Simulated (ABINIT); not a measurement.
Two runs on Li3OBr (Pm-3m).

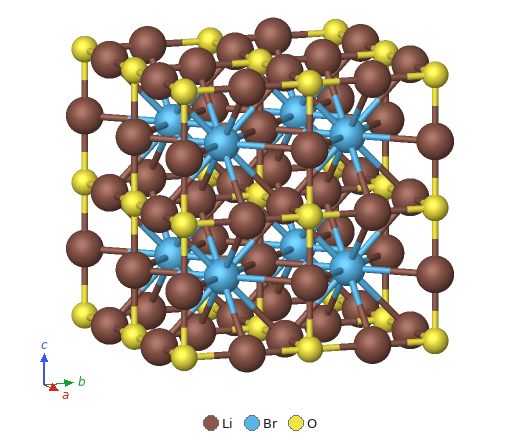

The structure (lithium brown, bromine blue, oxygen yellow). 2×2×2 cells are drawn. Some periodic images of atoms are drawn too.

```
Li Br O
1.0
     3.94864    0.00000    0.00000
     0.00000    3.94864    0.00000
     0.00000    0.00000    3.94864
Li Br O
3 1 1
Direct
  0.50000 0.00000 0.00000
  0.00000 0.00000 0.50000
  0.00000 0.50000 0.00000
  0.50000 0.50000 0.50000
  0.00000 0.00000 0.00000
```

The cell and positions are those that the Materials Project relaxed with its own functionals (PBE, PBE+U or r2SCAN), kept fixed.

The first (ABINIT, G0W0 on LDA, norm-conserving files, 2×2×2 mesh, 51 bands, screening to 106.1 eV, Godby-Needs plasmon pole) moved the gap on the mesh from 4.25 eV to 5.98 eV.

What gap does the second give (ABINIT, evGW on LDA, norm-conserving files, 2×2×2 mesh, 51 bands, screening to 106.1 eV, Godby-Needs plasmon pole, carried to self-consistency)?

6.85 eV, that is +0.87 eV from the first. Updating W too weakens the screening and widens the gap further.

The 2×2×2 mesh is coarse for this cell, which bears on the long-range parts of exchange and screening.

In the updated screening the q = 0 part is built from Kohn-Sham bands under a rigid shift, the other q from the quasiparticle levels.

Measured cost of this study's runs, whether or not they are used above (ABINIT, LDA, Li3BrO, 5 atoms, cutoff 36 Ha), all on 4 MPI ranks of Arm Neoverse V2, shared host:

| run | k-mesh | bands | screening cutoff | frequencies | runs | wall time |
| --- | --- | --- | --- | --- | --- | --- |
| SCF | 6×6×6 | – | – | – | 1 | 14 s |
| states at fixed density | 2×2×2 | 55 | – | – | 1 | 9.1 s |
| screening | 2×2×2 | 51 | 3.9 Ha | plasmon pole | 1 | 3.8 s |
| G0W0 self-energy | 2×2×2 | 51 | 3.9 Ha | plasmon pole | 1 | 3.4 s |
| screening, one cycle | 2×2×2 | 51 | 3.9 Ha | plasmon pole | 8 | 2.8 to 3.4 s each |
| evGW self-energy, one cycle | 2×2×2 | 51 | 3.9 Ha | plasmon pole | 4 | 9.5 to 9.8 s each |

Each time is that of one step. Some steps read the files of earlier runs, which need not all be listed here.

[Paths, hosts, dates, memory and timing lines, banners, echoed tables and standing remarks are left out of the program output.]

[Logs are printed without paths, hosts, clocks, repeated set-up lines and the standing remarks that a program may print on its own settings, such as how far it seeks lower states.]

[Runs of the session that timed out or met a known fault of the program may be left out.]

[Hosts, paths, dates, database ids (printed as entryN), source tags and the programs' standing remarks are cut or masked in the printed files.]

[G0W0 gaps are taken among the corrected bands and points alone; a level outside them can change the order at an edge.]

[Where the unnamed code stands beside ABINIT at settings called matched, ABINIT's density can come from a denser mesh and the files from another edition; pairs whose starting gaps differed by over 0.03 eV were left out, so agreement reads better than it is.]
